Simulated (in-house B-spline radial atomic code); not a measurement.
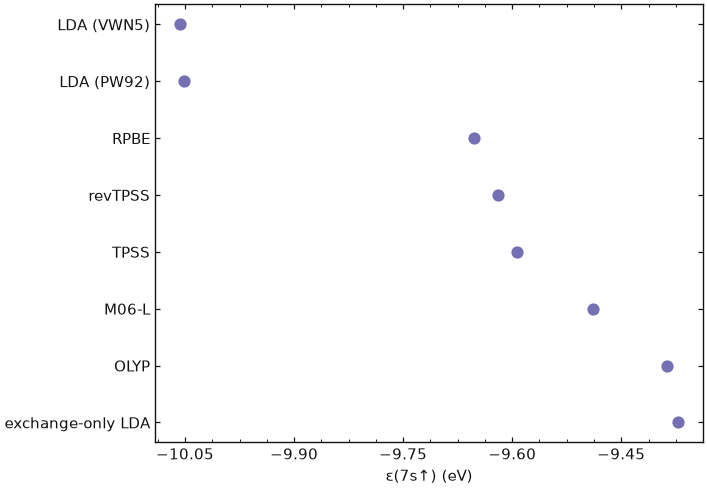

The Es⁺ ion; electrons: [Rn] 5f11 7s1 (high spin). All runs are scalar-relativistic, spin-polarised and spherical, computed with an in-house B-spline radial code (spin-free X2C). The plot shows the eigenvalue (eV) of the 7s up orbital by 8 methods.

Question: Rank the methods.

Answer: The deepest is LDA (VWN5) (−10.06) and the shallowest exchange-only LDA (−9.372), a spread of 0.684 eV. In order (eV): LDA (VWN5) (−10.06), LDA (PW92) (−10.05), RPBE (−9.652), revTPSS (−9.620), TPSS (−9.593), M06-L (−9.489), OLYP (−9.387), exchange-only LDA (−9.372).

Run times: 8 timed runs behind this took 0.39 to 4.2 s of wall time each (median 0.48 s), on one thread (processor not recorded).
